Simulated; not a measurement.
# How the lattice of Li₂S takes up heat

Li₂S (space group Fm3̄m, No. 225), a = 5.567 Å. The phonons behind the curve were computed with LDA from force constants that density-functional perturbation theory gave on 4 × 4 × 4 wavevectors (a plane-wave cutoff of 420 eV and 8 × 8 × 8 k-points), at the computed lattice constants.

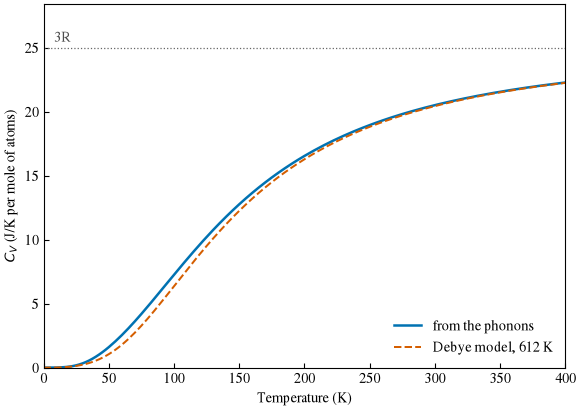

At 300 K the heat capacity is 20.5 J/K per mole of atoms, 82 % of the classical 3R = 24.9. It passes half of the classical value at 147 K. The highest phonon frequency is 520 cm⁻¹, which corresponds to 749 K: far below that temperature the stiffest modes are hardly excited. The dashed line is a Debye model with 612 K, taken from the second moment of the spectrum. It departs most near 85 K, where it is 0.9 J/K lower than the sum over the computed modes. The calculation is harmonic and at constant volume, so a measured heat capacity at constant pressure lies somewhat higher at high temperature.

The run (DFPT phonons, LDA, Li2S, 3 atoms, k-mesh 8×8×8, cutoff 420 eV, q-mesh 4×4×4) took 53 s on 4 threads of Arm Neoverse V1, shared host.
